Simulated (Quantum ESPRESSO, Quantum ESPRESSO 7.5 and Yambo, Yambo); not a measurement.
## CuCl (Nantokite): G0W0 on several meshes in Yambo

Wanted: mesh dependence of G0W0 for CuCl (Nantokite).

Method: PBE and many-body steps on it, plane waves, in Quantum ESPRESSO 7.5 and Yambo 5.3.0.

The database entry behind the starting cell differs from later determinations by our own check (0.1 to 0.3 % short, probably kX units), so it need not match the best structure at ambient conditions.

In doubt: a PseudoDojo file used here is known to give poor structures and forces, which bears on pressures, cells, forces and phonons.

## Step 1: Starting point

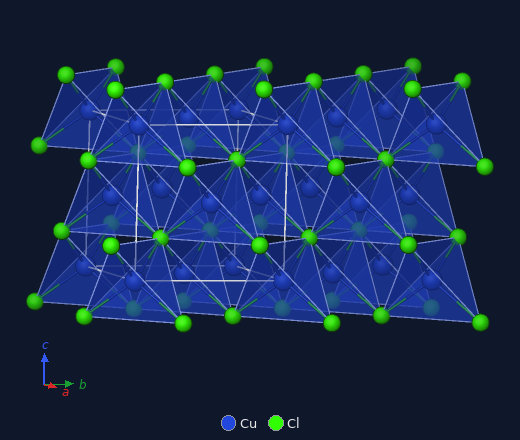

The cell as given, slightly off an axis (copper blue, chlorine green). 1×2×1 cells are drawn. This picture shows the conventional cell, with its axes. Some periodic images of atoms are drawn too.

The cell and positions come from the Crystallography Open Database and are kept as given unless a step says otherwise.

## Step 2: Empty states on the mesh, 4×4×4 mesh, 478 bands

This step: Quantum ESPRESSO 7.5; DFT, PBE, plane waves, norm-conserving pseudopotentials.

The sums over transitions need many empty states on a uniform mesh; this step solves for them.

pw.in reads:

```
&control
  calculation = 'nscf'
  prefix = 'x'
  outdir = 'o'
  pseudo_dir = 'pseudo'
/
&system
  ibrav = 0
  nat = 2
  ntyp = 2
  ecutwfc = 84.0
  nbnd = 478
  force_symmorphic = .true.
/
&electrons
  conv_thr = 1e-9
  electron_maxstep = 80
  diago_full_acc = .true.
  diago_thr_init = 5e-6
/
ATOMIC_SPECIES
  Cu 63.546 Cu.upf
  Cl 35.45 Cl.upf
CELL_PARAMETERS angstrom
  -0.0000000000 2.7028500000 2.7028500000
  2.7028500000 -0.0000000000 2.7028500000
  2.7028500000 2.7028500000 -0.0000000000
ATOMIC_POSITIONS crystal
  Cu 0.0000000000 0.0000000000 0.0000000000
  Cl 0.2500000000 0.2500000000 0.2500000000
K_POINTS automatic
  4 4 4 0 0 0
```

Launch:

```bash
> OMP_NUM_THREADS=1 mpirun -n 4 pw.x -nk 4 -in pw.in > pw.out
```

The program printed:

```text
Program PWSCF v.7.5 starts

     This program is part of the open-source Quantum ESPRESSO suite
     for quantum simulation of materials; please cite
         "P. Giannozzi et al., J. Phys.:Condens. Matter 21 395502 (2009);
         "P. Giannozzi et al., J. Phys.:Condens. Matter 29 465901 (2017);
         "P. Giannozzi et al., J. Chem. Phys. 152 154105 (2020);
     in publications or presentations arising from this work. More details at

     Atomic positions and unit cell read from directory:
     o/x.save/

     Message from routine setup:
[...]
75.4594  77.3422  78.2710  78.2710  78.3448  78.3448  79.1320  80.6857
     [... 48 further rows ...]
   291.5520 291.7445 292.0194 292.3365 292.3365 293.0187 293.0187 293.1558
   293.4461 293.4461 293.5932 295.2720 295.4037 295.4037

          k = 0.3536 0.0000 0.0000 (  3479 PWs)   bands (ev):

     [... further k-points ...]

     highest occupied, lowest unoccupied level (ev):     7.6222    8.1554

     XML data file, pseudopotentials, collected wavefunctions

=------------------------------------------------------------------------------=
   JOB DONE.
=------------------------------------------------------------------------------=
```

It took 75 s on 4 MPI ranks of Arm Neoverse V1, shared host; peak memory 0.87 GiB.

Numbers from this step:

```yaml
gap: 0.5333 eV
k_of_the_valence_top: 0, 0, 0
k_of_the_conduction_bottom: 0, 0, 0
least_direct_gap: 0.5333 eV
k_points_computed: 8
lowest_point_of_the_top_converged_band_above_the_valence_top: 286.5733 eV
```

On this mesh the gap is 0.533 eV.

The density comes from a self-consistent run that is not shown.

## Step 3: Conversion and set-up

This step: Yambo 5.3.0; conversion and set-up on PBE, plane waves, norm-conserving pseudopotentials.

The states are converted to the many-body program's format and the q mesh is built.

Launch:

```bash
> (cd o/x.save; p2y > p2y.log; mv SAVE ../..); yambo > setup.log
```

The program printed:

```text
 Yambo, version 5.3.0

 [02] CORE Variables Setup
 =========================

  [02.01] Unit cells
  ==================

  Cell kind             :  FCC
  Atoms in the cell     :  Cu  Cl
  number of Cu atoms    :  1
  number of Cl atoms    :  1

  List of atomic masses
  Mass of Cu    :  63.54600
  Mass of Cl    :  35.45000

  List of atomic coordinates    : [cc]
  Cu1       :  0.000000  0.000000  0.000000  order 1
  Cl1       :  2.553823  2.553823  2.553823  order 2

  Alat factors          :  5.107646  5.107646  5.107646 [a.u.]
  Direct lattice volume :  266.4971 [a.u.]
[...]
==========================================

 IBZ Q-points                                      :   8
 BZ  Q-points                                      :   64

 K/Q-points units:
 rlu = crystal or reduced units; cc = cartesian coordinates; iku = interal k-units

 Q [1]          [rlu]:  0.000000  0.000000  0.000000
 Q [2]          [rlu]: -0.90400E-17 -0.90400E-17  0.25000
 Q [3]          [rlu]:  0.18080E-16  0.18080E-16 -0.50000
[...]
Q [7]          [rlu]:  0.95323E-17 -0.50000     -0.50000
 Q [8]          [rlu]:  0.250000 -0.500000 -0.250000

  [03.01] X indexes
  =================

   [03.01.01] Sigma indexes
   ========================

 [06] Game Over & Game summary
```

## Step 4: 4×4×4

G0W0 replaces the xc potential by the self-energy, built once from these orbitals. Only a window of levels is corrected, while the sums run over the empty bands that the input names.

This step: G0W0 on PBE, plane waves, norm-conserving pseudopotentials.

gw2.in reads:

```
HF_and_locXC
gw0
dyson
ppa
em1d
rim_cut
RandQpts= 1000000
RandGvec= 1 RL
EXXRLvcs= 84 Ry
VXCRLvcs= 336 Ry
Chimod= "HARTREE"
% BndsRnXp
 1 | 203 |
%
NGsBlkXp= 17 Ry
% LongDrXp
 1 | 1 | 1 |
%
% GbndRnge
 1 | 203 |
%
DysSolver= "n"
ExtendOut
PPAPntXp= 27.21138 eV
% QPkrange
 1 | 1 | 12 | 15 |
%
```

Launch:

```bash
> OMP_NUM_THREADS=1 mpirun -n 4 yambo -F gw2.in -J gw2 -C gw2 > gw2.log
```

The program printed:

```text
 Yambo, version 5.3.0

 [02] CORE Variables Setup
 =========================

  [... cell, symmetries and grids as in the set-up ...]

  [02.05] Energies & Occupations
  ==============================

  [X] === General ===
  [X] Electronic Temperature                        :  0.000000  0.000000 [eV K]
  [X] Bosonic    Temperature                        :  0.000000  0.000000 [eV K]
  [X] Finite Temperature mode                       : no
  [X] El. density                                   :  0.65838E+24 [cm-3]
  [X] Fermi Level                                   :  7.622151 [eV]

  [X] === Gaps and Widths ===
  [X] Conduction Band Min                           :  0.533284 [eV]
  [X] Valence Band Max                              :  0.000000 [eV]
  [X] Filled Bands                                  :  13
  [X] Empty Bands                                   :    14   478
  [X] Direct Gap                                    :  0.533284 [eV]
  [X] Direct Gap localized at k                     :  1
  [X] Indirect Gap                                  :  0.533284 [eV]
  [X] Indirect Gap between kpts                     :  1  1
  [X] Last valence band width                       :  1.105528 [eV]
  [X] 1st conduction band width                     :  4.500600 [eV]

 [03] Transferred momenta grid and indexing
 ==========================================

 IBZ Q-points                                      :   8
 BZ  Q-points                                      :   64

 K/Q-points units:
 rlu = crystal or reduced units; cc = cartesian coordinates; iku = interal k-units

 Q [1]          [rlu]:  0.000000  0.000000  0.000000
 Q [2]          [rlu]: -0.90400E-17 -0.90400E-17  0.25000
 Q [3]          [rlu]:  0.18080E-16  0.18080E-16 -0.50000
 Q [4]          [rlu]: -0.47661E-17  0.25000      0.25000
 Q [5]          [rlu]: -0.90400E-17  0.25000      0.50000
 Q [6]          [rlu]:  0.18080E-16  0.25000     -0.25000
 Q [7]          [rlu]:  0.95323E-17 -0.50000     -0.50000
 Q [8]          [rlu]:  0.250000 -0.500000 -0.250000

 [04] Coloumb potential Random Integration (RIM)
 ===============================================

  [04.01] RIM initialization
  ==========================

  * Diagonal components only detected *

  8 x (sBL volume)        :  0.116348 [a.u.]
  sBZ random points       :  1000000
  Points outside the sBZ  :   7996195
  RL volume               :  0.930780 [a.u.]
  Integrated volume       :  0.931223 [a.u.]

  [04.02] RIM integrals
  =====================

  Gamma point sphere radius             :  0.088553 [a.u.]
  Points outside the sphere             :   799659
  [Int_sBZ(q=0) 1/q^2]*(Vol_sBZ)^(-1/3) =:  7.764404
                                 should be <:  7.795600

  Summary of Coulomb integrals for non-metallic bands |Q|[au] RIM/Bare

  Q [1] 0.100000E-4 0.995998 * Q [2] 0.266336 1.064860
  Q [4] 0.307538 1.063731 * Q [6] 0.434925 1.026772
  Q [5] 0.509994 1.019350 * Q [3] 0.532672 1.017217
  Q [7] 0.615076 1.013507 * Q [8] 0.687676 1.010541

 [WARNING] [Xp] User bands 1-203 break level degeneracy

 [05] Dipoles
 ============

  [05.01] Setup: observables and procedures
  =========================================

 [06] Dynamic Dielectric Matrix (PPA)
 ====================================

 [WR./gw2//ndb.pp]---------------------------------------------------------------
  Brillouin Zone Q/K grids (IBZ/BZ)                :    8   64    8   64
  RL vectors                                       :   4279 [WF]
  Coulomb cutoff potential                         : none
  Electronic Temperature                           :  0.000000 [K]
  Bosonic    Temperature                           :  0.000000 [K]
  PPA    diel. fun.  energies                      : Perdew, Burke & Ernzerhof(X)+Perdew, Burke & Ernzerhof(C)
  wavefunctions                                    : Perdew, Burke & Ernzerhof(X)+Perdew, Burke & Ernzerhof(C)
  Global Gauge                                     : length
  X matrix size                                    :   339
  X band range                                     :    1  203
  X e/h energy range                               : -1.000000 -1.000000 [eV]
  X Time ordering                                  : R
  X Hxc Kernel                                     : HARTREE
  X Drude frequency                                :  0.000000  0.000000
  X poles                                          :  100.0000 [o/o]
  RL vectors in the sum                            :   4279
  [r,Vnl] included                                 : yes
  Field direction                                  :  0.577350E-5  0.577350E-5  0.577350E-5
  BZ energy Double Grid                            : no
  BZ energy DbGd points                            : 0
  BZ Q point size factor                           : -1.000000
  X Optical Averaged directions                    : none

 [07] Local Exchange-Correlation + Non-Local Fock
 ================================================

 [VXC] Plane waves :  27725
 [EXS] Plane waves :   3527

 QP @ state[ 1 ] K range:  1  1
 QP @ state[ 1 ] b range:  12  15

 [xc] Functional : Perdew, Burke & Ernzerhof(X)+Perdew, Burke & Ernzerhof(C)
 [xc] LIBXC used to calculate xc functional
  PP Number of Atomic Species                      :  2
  NLCC RL compoments                               :  27725
  PP Number of Atomic Species                      :  2
  NLCC RL compoments                               :  27725

 [xc] E_xc :  -20.64911 [Ha]
      E_xc :  -41.29822 [Ry]

  Local XC kind (lXC) : Perdew, Burke & Ernzerhof(X)+Perdew, Burke & Ernzerhof(C)
  Non-Local XC kind (nlXC) : Hartree-Fock

  Corrections @ K [1] :  [eV]
 <12|nlXC|12> = -35.76023  0.14772E-16 <12|lXC|12> = -28.89121 -0.37763E-15
 <13|nlXC|13> = -35.76032 -0.53899E-17 <13|lXC|13> = -28.89121 -0.15341E-15
 <14|nlXC|14> = -5.950915  0.28033E-17 <14|lXC|14> = -10.29704  0.47204E-16
 <15|nlXC|15> = -6.008371 -0.11586E-17 <15|lXC|15> = -11.24837 -0.23602E-16

 [08] Dyson equation: Newton solver
 ==================================

  [08.01] G0W0 (W PPA)
  ====================

  [  GW  ] Bands range     :    1  203
  [GW/PPA] G damping       :  0.100000 [eV]

  QP @ state[ 1 ] K range:  1  1
  QP @ state[ 1 ] b range:  12  15

   Sc/G bands                                       :    1  203
   Sc/G damping                                     :  0.100000 ev
   Sc bands terminator                              : no
   Sx RL components                                 :   3527

   QP @ state[ 1 ] K range                          :  1  1
   QP @ state[ 1 ] b range                          :  12  15
   GF energies kind                                 : Perdew, Burke & Ernzerhof(X)+Perdew, Burke & Ernzerhof(C)
   GF WF`s kind                                     : Perdew, Burke & Ernzerhof(X)+Perdew, Burke & Ernzerhof(C)
   Xs energies kind                                 : Perdew, Burke & Ernzerhof(X)+Perdew, Burke & Ernzerhof(C)
   Xs WF`s kind                                     : Perdew, Burke & Ernzerhof(X)+Perdew, Burke & Ernzerhof(C)

 [11] Game Over & Game summary
```

This step gave:

* G0W0 gap on the points computed: 1.128 eV
* starting gap on the mesh: 0.5333 eV
* k of the valence top: 0, 0, 0
* k of the conduction bottom: 0, 0, 0
* least direct G0W0 gap on the computed points: 1.128 eV
* Z at the valence top: 0.7441
* Z at the conduction bottom: 0.8155

The gap on the mesh goes from 0.53 eV to 1.13 eV, a correction of +0.59 eV.

## Step 5: Empty states on the mesh, 2×2×2 mesh, 203 bands

This step: Quantum ESPRESSO 7.5; DFT, PBE, plane waves, norm-conserving pseudopotentials.

Changes to pw.in since step 2:

```diff
@@ -11,3 +11,3 @@
   ecutwfc = 84.0
-  nbnd = 478
+  nbnd = 203
   force_symmorphic = .true.
@@ -31,2 +31,2 @@
 K_POINTS automatic
-  4 4 4 0 0 0
+  2 2 2 0 0 0
```

Launch:

```bash
> OMP_NUM_THREADS=1 mpirun -n 4 pw.x -nk 4 -in pw.in > pw.out
```

The program printed:

```text
[banner, memory and clock lines left out]
Program PWSCF v.7.5 starts

     Atomic positions and unit cell read from directory:
     o/x.save/

     Message from routine setup:
     using ibrav=0 with symmetry is DISCOURAGED, use correct ibrav instead

     Message from routine divide_et_impera:
     suboptimal parallelization: some nodes have no k-points

     G-vector sticks info

     bravais-lattice index     =            0
     lattice parameter (alat)  =       7.2233  a.u.
     unit-cell volume          =     266.4971 (a.u.)^3
     number of atoms/cell      =            2
[...]
[... 14 further rows ...]
[...]
169.5553 170.5907 170.5908

          k =-0.3536-0.3536 0.3536 (  3444 PWs)   bands (ev):

[...]
[... 14 further rows ...]
[...]
162.9624 164.3214 164.3214

          k =-0.7071 0.0000 0.0000 (  3490 PWs)   bands (ev):

[...]
74.0014  77.4780  80.1825  80.1825  80.2290  80.6257  83.4177  84.0319
     [... 14 further rows ...]
   153.8486 153.8486 154.4109 154.8767 155.7125 155.7125 156.7847 159.7394
   159.7394 159.8560 159.8560

     highest occupied, lowest unoccupied level (ev):     7.6222    8.1554

     XML data file, pseudopotentials, collected wavefunctions
```

Run time: 8.3 s. Hardware: 4 MPI ranks; peak memory 0.36 GiB.

This step gave:

```
gap                                                           : 0.5333 eV
k of the valence top                                          : 0, 0, 0
k of the conduction bottom                                    : 0, 0, 0
least direct gap                                              : 0.5333 eV
k points computed                                             : 3
lowest point of the top converged band, above the valence top : 152.2339 eV
```

On this mesh the gap is 0.533 eV.

## Step 6: Conversion and set-up

This step: Yambo 5.3.0; conversion and set-up on PBE, plane waves, norm-conserving pseudopotentials.

Launch:

```bash
> (cd o/x.save; p2y > p2y.log; mv SAVE ../..); yambo > setup.log
```

The program printed:

```text
 Yambo, version 5.3.0

 [02] CORE Variables Setup
 =========================

  [02.01] Unit cells
  ==================

  Cell kind             :  FCC
  Atoms in the cell     :  Cu  Cl
  number of Cu atoms    :  1
  number of Cl atoms    :  1

  List of atomic masses
  Mass of Cu    :  63.54600
  Mass of Cl    :  35.45000

  List of atomic coordinates    : [cc]
  Cu1       :  0.000000  0.000000  0.000000  order 1
  Cl1       :  2.553823  2.553823  2.553823  order 2

  Alat factors          :  5.107646  5.107646  5.107646 [a.u.]
  Direct lattice volume :  266.4971 [a.u.]
[...]
0.000000  0.000000  0.000000  0.000000  0.000000  0.000000  0.000000  0.000000

 [03] Transferred momenta grid and indexing
 ==========================================

 IBZ Q-points                                      :  3
 BZ  Q-points                                      :   8

 K/Q-points units:
 rlu = crystal or reduced units; cc = cartesian coordinates; iku = interal k-units

 Q [1]          [rlu]:  0.000000  0.000000  0.000000
 Q [2]          [rlu]:  0.18080E-16  0.18080E-16 -0.50000
 Q [3]          [rlu]:  0.95323E-17 -0.50000     -0.50000

  [03.01] X indexes
  =================

   [03.01.01] Sigma indexes
   ========================

 [06] Game Over & Game summary
```

## Step 7: 2×2×2

This step: G0W0 on PBE, plane waves, norm-conserving pseudopotentials.

gw11.in reads:

```
HF_and_locXC
gw0
dyson
ppa
em1d
rim_cut
RandQpts= 1000000
RandGvec= 1 RL
EXXRLvcs= 84 Ry
VXCRLvcs= 336 Ry
Chimod= "HARTREE"
% BndsRnXp
 1 | 203 |
%
NGsBlkXp= 17 Ry
% LongDrXp
 1 | 1 | 1 |
%
% GbndRnge
 1 | 203 |
%
DysSolver= "n"
ExtendOut
PPAPntXp= 27.21138 eV
% QPkrange
 1 | 1 | 12 | 15 |
%
```

Launch:

```bash
> OMP_NUM_THREADS=1 mpirun -n 4 yambo -F gw11.in -J gw11 -C gw11 > gw11.log
```

The program printed:

```text
 Yambo, version 5.3.0

 [02] CORE Variables Setup
 =========================

  [... cell, symmetries and grids as in the set-up ...]

  [02.05] Energies & Occupations
  ==============================

  [X] === General ===
  [X] Electronic Temperature                        :  0.000000  0.000000 [eV K]
  [X] Bosonic    Temperature                        :  0.000000  0.000000 [eV K]
  [X] Finite Temperature mode                       : no
  [X] El. density                                   :  0.65838E+24 [cm-3]
  [X] Fermi Level                                   :  7.622151 [eV]

  [X] === Gaps and Widths ===
  [X] Conduction Band Min                           :  0.533284 [eV]
  [X] Valence Band Max                              :  0.000000 [eV]
  [X] Filled Bands                                  :  13
  [X] Empty Bands                                   :   14  203
  [X] Direct Gap                                    :  0.533284 [eV]
  [X] Direct Gap localized at k                     :  1
  [X] Indirect Gap                                  :  0.533284 [eV]
  [X] Indirect Gap between kpts                     :  1  1
  [X] Last valence band width                       :  1.105528 [eV]
  [X] 1st conduction band width                     :  2.885976 [eV]

 [03] Transferred momenta grid and indexing
 ==========================================

 IBZ Q-points                                      :  3
 BZ  Q-points                                      :   8

 K/Q-points units:
 rlu = crystal or reduced units; cc = cartesian coordinates; iku = interal k-units

 Q [1]          [rlu]:  0.000000  0.000000  0.000000
 Q [2]          [rlu]:  0.18080E-16  0.18080E-16 -0.50000
 Q [3]          [rlu]:  0.95323E-17 -0.50000     -0.50000

 [04] Coloumb potential Random Integration (RIM)
[...]
================================================

 [VXC] Plane waves :  27725
 [EXS] Plane waves :   3527

 QP @ state[ 1 ] K range:  1  1
 QP @ state[ 1 ] b range:  12  15

 [xc] Functional : Perdew, Burke & Ernzerhof(X)+Perdew, Burke & Ernzerhof(C)
 [xc] LIBXC used to calculate xc functional
  PP Number of Atomic Species                      :  2
  NLCC RL compoments                               :  27725
  PP Number of Atomic Species                      :  2
  NLCC RL compoments                               :  27725

 [xc] E_xc :  -20.65074 [Ha]
      E_xc :  -41.30147 [Ry]

  Local XC kind (lXC) : Perdew, Burke & Ernzerhof(X)+Perdew, Burke & Ernzerhof(C)
  Non-Local XC kind (nlXC) : Hartree-Fock

  Corrections @ K [1] :  [eV]
 <12|nlXC|12> = -35.53508 -0.11655E-16 <12|lXC|12> = -28.89603  0.47412E-16
 <13|nlXC|13> = -35.53508  0.17751E-16 <13|lXC|13> = -28.89603  0.11329E-14
 <14|nlXC|14> = -5.368977 -0.13292E-17 <14|lXC|14> = -10.23142 -0.90581E-21
 <15|nlXC|15> = -5.757547 -0.43722E-17 <15|lXC|15> = -11.21739 -0.11805E-16

 [08] Dyson equation: Newton solver
 ==================================

  [08.01] G0W0 (W PPA)
  ====================

  [  GW  ] Bands range     :    1  203
  [GW/PPA] G damping       :  0.100000 [eV]

  QP @ state[ 1 ] K range:  1  1
  QP @ state[ 1 ] b range:  12  15

   Sc/G bands                                       :    1  203
   Sc/G damping                                     :  0.100000 ev
   Sc bands terminator                              : no
   Sx RL components                                 :   3527

   QP @ state[ 1 ] K range                          :  1  1
   QP @ state[ 1 ] b range                          :  12  15
   GF energies kind                                 : Perdew, Burke & Ernzerhof(X)+Perdew, Burke & Ernzerhof(C)
   GF WF`s kind                                     : Perdew, Burke & Ernzerhof(X)+Perdew, Burke & Ernzerhof(C)
   Xs energies kind                                 : Perdew, Burke & Ernzerhof(X)+Perdew, Burke & Ernzerhof(C)
   Xs WF`s kind                                     : Perdew, Burke & Ernzerhof(X)+Perdew, Burke & Ernzerhof(C)

 [11] Game Over & Game summary
```

This step gave:

| Property | Result |
| --- | --- |
| G0W0 gap on the points computed | 0.5269 eV |
| starting gap on the mesh | 0.5333 eV |
| k of the valence top | 0, 0, 0 |
| k of the conduction bottom | 0, 0, 0 |
| least direct G0W0 gap on the computed points | 0.5269 eV |
| Z at the valence top | 0.7301 |
| Z at the conduction bottom | 0.7977 |

Against G0W0 in Yambo (4×4×4 mesh, 203 bands, screening to 231.3 eV, Godby-Needs plasmon pole), the gap moves by −0.601 eV.

(Continued in part 2 of 2.)

[Paths, hosts, dates, memory and timing lines, banners, echoed tables and standing remarks are left out of the program output.]

[Logs are printed without paths, hosts, clocks, repeated set-up lines and the standing remarks that a program may print on its own settings, such as how far it seeks lower states.]

[Runs of the session that timed out or met a known fault of the program may be left out.]

[Hosts, paths, dates, database ids (printed as entryN), source tags and the programs' standing remarks are cut or masked in the printed files.]
